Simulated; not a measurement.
Read the following structure.

```
Cu Ga Y
1.0
     4.18051    0.00000    0.00000
     0.00000    4.18051    0.00000
     0.00000    0.00000    9.93526
Cu Ga Y
3 5 2
Cartesian
  0.0000 0.0000 4.9676
  0.0000 0.0000 0.0000
  2.0903 2.0903 4.9676
  0.0000 2.0903 8.5973
  2.0903 0.0000 3.8008
  2.0903 0.0000 1.3379
  0.0000 2.0903 6.1344
  2.0903 2.0903 0.0000
  2.0903 0.0000 7.3951
  0.0000 2.0903 2.5401
```

### Before looking at a picture, describe the arrangement of atoms.

The formula is Y2Ga5Cu3. The lattice is primitive tetragonal and the space group P-4m2 (No. 115). One cell contains 2 Y, 5 Ga, 3 Cu, 10 atoms in all.

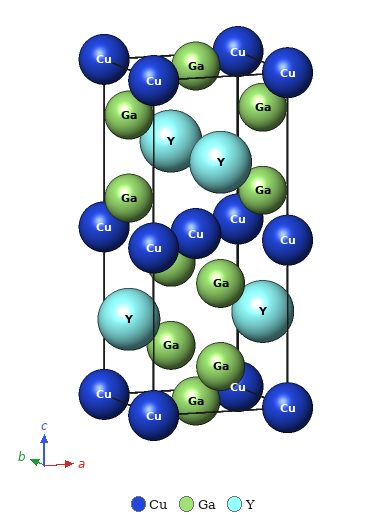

Crystal structure, spheres-only style, seen slightly off an axis. The wireframe shows the conventional unit cell.

Starting structure: a structure listed in the Materials Project, with elements exchanged, so it need not be a known form of the compound. Earlier steps of the study may have refined or changed the cell and positions. The program was used for an electronic-structure calculation on it.

Run time: the PBEsol single point behind this (10 atoms in its input) needed 1.4 s (wall time) on 8 threads of Intel Xeon 6975P-C (Granite Rapids), with a peak memory of 0.89 GiB. The host was shared, so the time is rough. The program was a development build.
